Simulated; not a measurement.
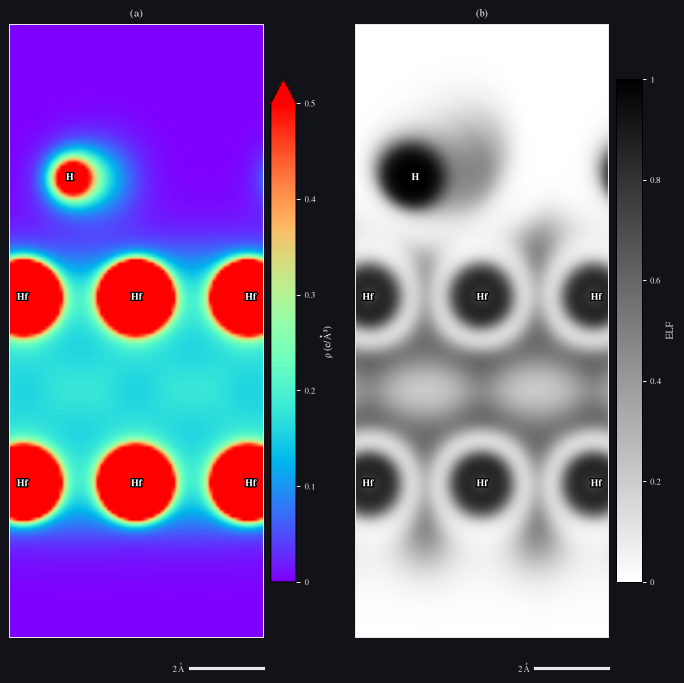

Hf₁₂HI (slab). (a) valence electron density; (b) electron localisation function on the (010) plane of the calculation cell, a cut from vacuum to vacuum.

Not relaxed (largest force 0.8 eV/Å).

Method: Kohn-Sham DFT of a periodic cell, PBE, built-in PAW.

In a PAW calculation such maps are meaningful between the atoms, not at the nuclei.

```xyz
14
Lattice="6.2527 0.0000 0.0000 -2.0842 5.8951 0.0000 0.0000 0.0000 23.1053" Properties=species:S:1:pos:R:3 pbc="T T T"
Hf    1.0421    1.4738    8.0000
Hf    0.0000    4.4213    8.0000
Hf    4.1685    1.4738    8.0000
Hf    3.1264    4.4213    8.0000
Hf    2.0842    2.9476   10.5527
Hf    3.1264    0.0000   10.5527
Hf   -1.0421    2.9476   10.5527
Hf    0.0000    0.0000   10.5527
Hf    3.1264    4.4213   13.1053
Hf    4.1685    1.4738   13.1053
Hf    0.0000    4.4213   13.1053
Hf    1.0421    1.4738   13.1053
I    -1.0421    2.9476   16.3854
H     4.4310    4.4870   16.3854
```

**Interpret the plot.**

The plane passes through Hf and H nuclei. Hf–Hf (3.13 Å): the density is about 0.19 e/Å³ at the midpoint; the ELF is about 0.25 at the midpoint (no shared electron pair shows on this line). The density dies away to nearly zero in the vacuum. The features right at Hf lie inside the PAW spheres, where the map follows smoothed inner orbitals and isn't to be read closely.

The PBE single point behind this (14 atoms in its input) took 1.8 min on 4 threads of Arm Neoverse V1, with a peak memory of 3.9 GiB. Command: `dft run input.yaml --threads 4 --pin off --max-ram 11264MiB --backend cpu --events-out ev --progress --plain --runs-dir out`. The host was shared with other jobs. The program was a development build.
